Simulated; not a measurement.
# Formation energy of Se_C in SiC

Se on a C site (Se_C) in SiC (P6₃mc), in a supercell of 108 atoms. The total energies were computed with r²SCAN. Formation energies are given with chemical potentials of the pure elements. For C that is the C-rich limit. Other conditions shift all charge states alike, by an amount that depends on the compounds of Se too. The solid line is the lowest formation energy, dotted lines continue each charge state, and the slope is the charge.

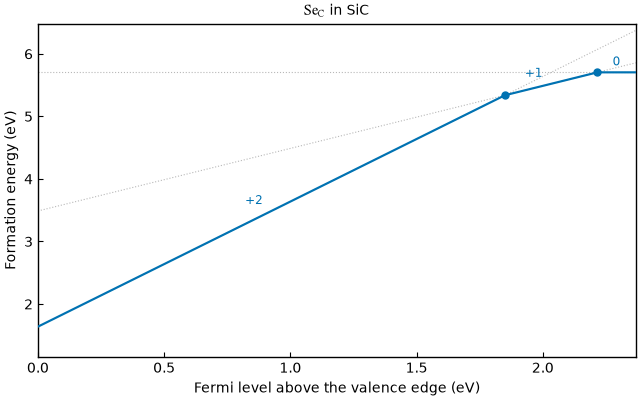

As the Fermi level rises through the gap, the lowest state goes +2 → +1 → 0. The transition levels are ε(+2/+1) = 1.85 eV and ε(+1/0) = 2.22 eV above the valence edge. ε(+1/0) lies so close to a band edge that a cell of 108 atoms can't tell it from a shallow level.

```
charge state  formation energy at the valence edge (eV)  at the conduction edge (eV)
          +2                                       1.64                         6.38
          +1                                       3.49                         5.86
           0                                       5.70                         5.70
```

Charge states from +2 to −1 were run. In charge state −1 carriers would sit in a band of the host, so it is left out. Charged states carry corrections for the periodic images and the potential's zero, of up to 0.99 eV. The gap is 2.37 eV in r²SCAN, as a rule still less than the measured one. Se is taken from the pure element. If one of its compounds is more stable under these conditions, the defect costs more, by the same amount in every charge state.

Measured cost of this study's runs, whether or not they are used above, all on 4 threads of Intel Xeon Platinum 8259CL at 2.50GHz (Skylake/Cascade Lake), shared host:

| run | level | formula | atoms | charge | k-mesh | cutoff | runs | wall time |
| --- | --- | --- | --- | --- | --- | --- | --- | --- |
| relaxation of atoms | r2SCAN, spin-polarised | Si54C53Se | 108 | -1 | 1×1×1 | 500 eV | 1 | 11 min |
| relaxation of atoms | r2SCAN | Si54C53Se | 108 | 0 | 1×1×1 | 500 eV | 1 | 4.8 min |
| relaxation of atoms | r2SCAN, spin-polarised | Si54C53Se | 108 | +1 | 1×1×1 | 500 eV | 1 | 10 min |
| relaxation of atoms | r2SCAN | Si54C53Se | 108 | +2 | 1×1×1 | 500 eV | 1 | 4 min |
| relaxation of atoms | r2SCAN, spin-polarised | Si54C53Se | 108 | 0 | 1×1×1 | 500 eV | 1 | 21 min |
| relaxation of atoms and bands | r2SCAN | SiC | 12 | 0 | 3×3×1 | 500 eV | 1 | 65 s |
| SCF and fields at the nuclei, from a saved state | r2SCAN, spin-polarised | Si54C53Se | 108 | -1 | 2×2×2 | 500 eV | 1 | 9.4 min |
| SCF, from a saved state | r2SCAN | Si54C53Se | 108 | 0 | 2×2×2 | 500 eV | 4 | 3.5 to 4.1 min each |
| SCF and fields at the nuclei, from a saved state | r2SCAN, spin-polarised | Si54C53Se | 108 | +1 | 2×2×2 | 500 eV | 1 | 9.5 min |
| SCF, from a saved state | r2SCAN | Si54C53Se | 108 | +2 | 2×2×2 | 500 eV | 1 | 3.7 min |
| SCF and fields at the nuclei, from a saved state | r2SCAN, spin-polarised | Si54C53Se | 108 | 0 | 2×2×2 | 500 eV | 1 | 11 min |
| SCF and bands | r2SCAN | SiC | 12 | 0 | 6×6×2 | 500 eV | 1 | 74 s |
| place-levels (post-processing) | r2SCAN | Si54C53Se | 108 | 0 | – | – | 1 | 1.1 s |

Each time is that of one step. Some steps read the files of earlier runs, which need not all be listed here.
